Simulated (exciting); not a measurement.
# Electron–core-hole interaction in the O K spectrum of Li2CO3, part 3 of 3

How far do the exchange and direct terms reshape the O K edge of Li2CO3?

exciting sodium; X-ray absorption, core-level Bethe-Salpeter equation, exchange and statically screened direct term, Tamm-Dancoff, all-electron LAPW+lo LDA.

So far. Step 6 (Exchange alone): Maxima (height): 1.2 eV (0.20), 2.4 eV (0.17), 9.8 eV (0.54), 12.7 eV (0.72) and 14.3 eV (0.57). Against the independent-particle run the r.m.s. difference is 4 %. Step 7 (Direct term alone): Maxima (height): -3.3 eV (0.52), 1.0 eV (0.27) and 4.6 eV (1.02). Against the singlet run the r.m.s. difference is 5 %.

**9. Shipped basis**

Changed against the first singlet run: added local orbitals (Ha) from 0.9 to none.

input.xml

```
<input>
  <title>Li2CO3</title>
  <structure speciespath="." autormt="false" epslat="1.0e-5">
    <crystal>
      <basevect>8.4221297381 0.0000000000 0.0000000000</basevect>
      <basevect>-4.2110648690 7.2937783071 0.0000000000</basevect>
      <basevect>0.0000000000 0.0000000000 9.6856022774</basevect>
    </crystal>
    <species speciesfile="O.xml" rmt="1.189">
      <atom coord="0.0000000000 0.7089000000 0.7500000000"/>
      <atom coord="0.7089000000 0.7089000000 0.2500000000"/>
      <atom coord="0.7089000000 0.0000000000 0.7500000000"/>
      <atom coord="0.0000000000 0.2911000000 0.2500000000"/>
      <atom coord="0.2911000000 0.2911000000 0.7500000000"/>
      <atom coord="0.2911000000 0.0000000000 0.2500000000"/>
    </species>
    <species speciesfile="C.xml" rmt="1.189">
      <atom coord="0.0000000000 0.0000000000 0.7500000000"/>
      <atom coord="0.0000000000 0.0000000000 0.2500000000"/>
    </species>
    <species speciesfile="Li.xml" rmt="1.724">
      <atom coord="0.3333333333 0.6666666667 0.5000000000"/>
      <atom coord="0.6666666667 0.3333333333 0.0000000000"/>
      <atom coord="0.6666666667 0.3333333333 0.5000000000"/>
      <atom coord="0.3333333333 0.6666666667 0.0000000000"/>
    </species>
  </structure>
  <groundstate do="skip" xctype="LDA_PW" ngridk="4 4 3" rgkmax="6.5" gmaxvr="15" nempty="8" swidth="0.001" maxscl="100" epsengy="1e-5"/>
  <xs xstype="BSE" ngridk="3 3 3" ngridq="3 3 3" vkloff="0.097 0.273 0.493" rgkmax="6.5" nempty="35" gqmax="3" lmaxapwwf="5" lmaxemat="2" broad="0.01654" tevout="true">
    <energywindow intv="18.092 19.709" points="439"/>
    <screening screentype="full" nempty="59"/>
    <BSE xas="true" xasspecies="1" xasatom="1" xasedge="K" bsetype="singlet" nstlxas="1 31"/>
    <qpointset>
      <qpoint>0 0 0</qpoint>
    </qpointset>
    <plan>
      <doonly task="xsgeneigvec"/>
      <doonly task="writepmatxs"/>
      <doonly task="scrgeneigvec"/>
      <doonly task="scrwritepmat"/>
      <doonly task="screen"/>
      <doonly task="scrcoulint"/>
      <doonly task="exccoulint"/>
    </plan>
  </xs>
</input>
```

Launch:

```console
$ OMP_NUM_THREADS=1 mpirun -n 2 exciting
```

Numbers of over 12 decimals in the logs are rounded to 6 here.

Output:

```text
| EXCITING SODIUM started for task xsgeneigvec ( 301)                          =
One-shot GS runs for BSE calculations
One-shot GS runs for k+qmt/2 grids
Info(xsgeneigvec): Generating eigenvectors for Q-point      1
Info(xsgeneigvec): Generation of eigenvectors finished
| EXCITING SODIUM started for task writepmatxs ( 320)                          =
Info(writepmatxs): Momentum matrix elements finished
| EXCITING SODIUM started for task scrgeneigvec ( 401)                         =
One-shot GS runs for BSE calculations
One-shot GS runs for k+qmt/2 grids
Info(xsgeneigvec): Generating eigenvectors for Q-point      1
Using screening GS parameters.
Info(xsgeneigvec): Generation of eigenvectors finished
| EXCITING SODIUM started for task scrwritepmat ( 420)                         =
Info(writepmatxs): Momentum matrix elements finished
Info(scrwritepmat): Momentum matrix elements for screening finished
| EXCITING SODIUM started for task screen ( 430)                               =
Info(screenlauncher): Calculating screening for unshifted q-grid.
Info(screenlauncher): Number of q points:       6
Info(screenlauncher): lowest (partially)  unoccupied state:     29
Info(screenlauncher): highest (partially) occupied state  :     28
Info(screenlauncher): number of occupied states considered:   28
Info(screenlauncher): number of unoccupied states considered:   60
Info(screenlauncher): Starting loop over q-points
```

It took 4 min on 2 MPI ranks of Intel Xeon Platinum 8488C (Sapphire Rapids), shared host.

The run was cut off at its time limit.

**10. From independent particles to the full kernel**

```tsv
level	curve passes 0.15 (eV)	highest maximum (eV)	its height
IP	0.3	12.7	0.71
RPA	0.4	12.7	0.72
direct only	-4.0	4.6	1.02
singlet	-3.9	4.6	1.00
```

```tsv
E (eV)	IP	RPA	direct only	singlet
-6.0	0.00	0.00	0.02	0.02
-5.0	0.01	0.01	0.04	0.04
-4.0	0.01	0.01	0.15	0.14
-3.0	0.01	0.01	0.38	0.41
-2.0	0.01	0.01	0.08	0.08
-1.0	0.02	0.02	0.09	0.09
0.0	0.09	0.09	0.13	0.13
1.0	0.19	0.18	0.26	0.25
2.0	0.13	0.13	0.16	0.15
3.0	0.09	0.09	0.24	0.22
4.0	0.07	0.06	0.75	0.68
5.0	0.06	0.05	0.82	0.83
6.0	0.11	0.11	0.56	0.58
7.0	0.26	0.24	0.52	0.54
8.0	0.36	0.34	0.41	0.42
9.0	0.50	0.48	0.38	0.40
10.0	0.54	0.53	0.24	0.26
11.0	0.51	0.49	0.13	0.14
12.0	0.68	0.67	0.11	0.11
13.0	0.62	0.65	0.07	0.08
14.0	0.51	0.54	0.06	0.06
15.0	0.32	0.35	0.06	0.06
```

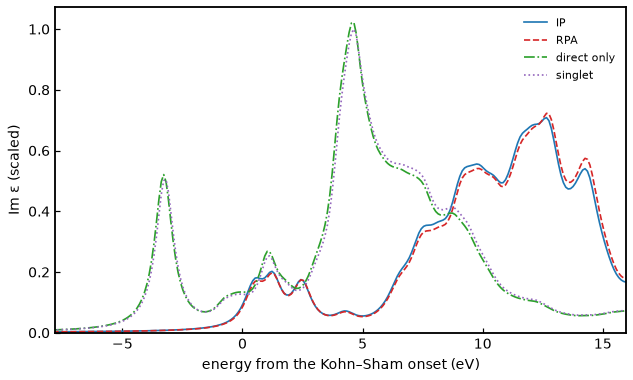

The spectrum at each level.

**11. Outcome**

- absorber and edge: O K, atom 1
- surroundings: 1 C at 1.30 Å (terminal, site symmetry m2m)
- first bright state: -3.23 eV from the Kohn–Sham onset, on this mesh
- highest maximum: 4.6 eV
- cost of the BSE run: 28 min on 2 MPI ranks of Intel Xeon Platinum 8488C (Sapphire Rapids), shared host; the last task ran on as many threads

In words: Is a core exciton bound? Yes on this mesh: the first bright state (over 5 % of the brightest) lies at -3.23 eV from the Kohn–Sham onset and at -3.44 eV from the lowest bare transition of its own mesh; weaker or dark states reach down to -3.28 eV. Exchange alone changes the independent-particle spectrum by 4 % r.m.s. Leaving exchange out of the full kernel changes the spectrum by 5 % r.m.s. With 27 k points the binding energies are rough, and fine structure above the first lines is partly noise of the mesh. Exchange and the short-range direct term aren't converged in the kernel cutoff. The zero comes from the unshifted 4×4×3 ground-state mesh; it is exact only where the band minimum lies on that mesh. The Kohn–Sham onset, 504 eV, is no photon energy: the scale needs a rigid shift. Bands and screening come from semilocal DFT, whose small gap overscreens. Vibrations and energy-dependent lifetimes are left out. The structure is a published determination, not relaxed.

[Banner, clock and machine lines of the logs are left out without a mark of their own.]

[Logs are printed without paths, hosts, clocks, repeated set-up lines and the standing remarks that a program may print on its own settings, such as how far it seeks lower states.]

[Hosts, paths, dates, database ids (printed as entryN), source tags and the programs' standing remarks are cut or masked in the printed files.]
